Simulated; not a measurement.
# Image charges in a defect calculation: V_Zn in Al₂ZnS₄

A Zn vacancy (V_Zn) in Al₂ZnS₄ (Fd3̄m), in a supercell of 56 atoms. The energies are PBEsol results of an electronic-structure code. The same total energies are turned into formation energies twice: with the image charges screened by the host's static dielectric constant, and with the electronic dielectric constant.

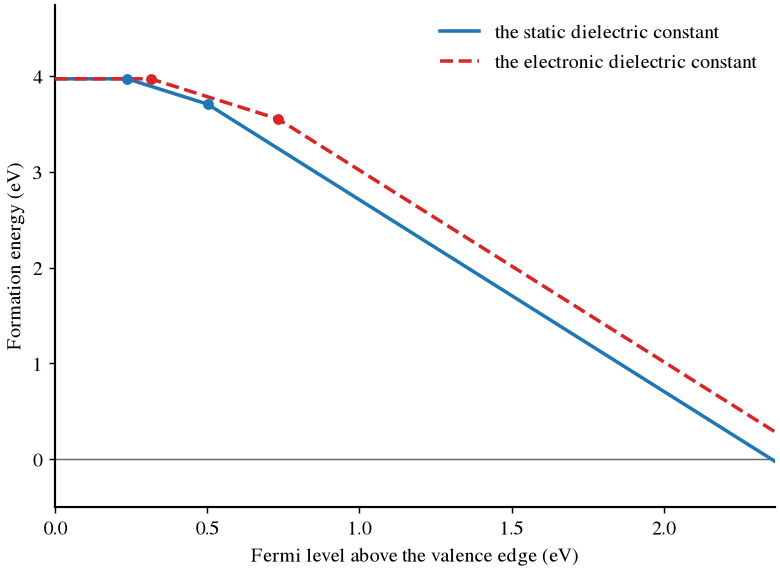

```
charge state  static dielectric constant (eV)  the electronic dielectric constant (eV)  difference (eV)
           0                             3.97                                     3.97             0.00
          −1                             4.21                                     4.28             0.08
          −2                             4.71                                     5.02             0.31
```

The ions were relaxed, so their share of the screening is missing; the state −2 shifts up by 0.31 eV, while the neutral one stays. ε(0/−1) moves from 0.24 to 0.31 eV above the valence edge. Energies are for the Fermi level at the valence edge, with pure elements as references. Charge state +1 is left out, since by one of the two corrections a carrier would sit in a band there.

Measured cost of this study's runs, whether or not they are used above, all on 4 threads of Arm Neoverse N1, shared host:

| run | level | formula | atoms | charge | k-mesh | cutoff | runs | wall time |
| --- | --- | --- | --- | --- | --- | --- | --- | --- |
| relaxation of atoms | PBEsol | Al16Zn7S32 | 55 | -2 to 0 | 1×1×1 | 420 eV | 2 | 95 s to 2.2 min each |
| relaxation of atoms | PBEsol, spin-polarised | Al16Zn7S32 | 55 | -1 to +1 | 1×1×1 | 420 eV | 4 | 3.9 to 8 min each |
| relaxation of atoms | PBEsol | Al2ZnS4 | 56 | 0 | 1×1×1 | 420 eV | 1 | 27 s |
| SCF and bands | PBEsol | Al2ZnS4 | 14 | 0 | 5×5×5 | 420 eV | 2 | 50 to 51 s each |
| SCF, from a saved state | PBEsol | Al16Zn7S32 | 55 | -2 to 0 | 2×2×2 | 420 eV | 6 | 1.8 to 2.4 min each |
| SCF and fields at the nuclei, from a saved state | PBEsol, spin-polarised | Al16Zn7S32 | 55 | -1 to +1 | 2×2×2 | 420 eV | 4 | 4.9 to 5.4 min each |
| SCF | PBEsol | Al2ZnS4 | 56 | 0 | 2×2×2 | 420 eV | 1 | 47 s |
| place-levels (post-processing) | PBEsol | Al16Zn7S32 | 55 | 0 | – | – | 1 | 1.1 s |
| place-levels (post-processing) (altered settings) | PBEsol | Al16Zn7S32 | 55 | 0 | – | – | 1 | 1.1 s |

Each time is that of one step. Some steps read the files of earlier runs, which need not all be listed here.
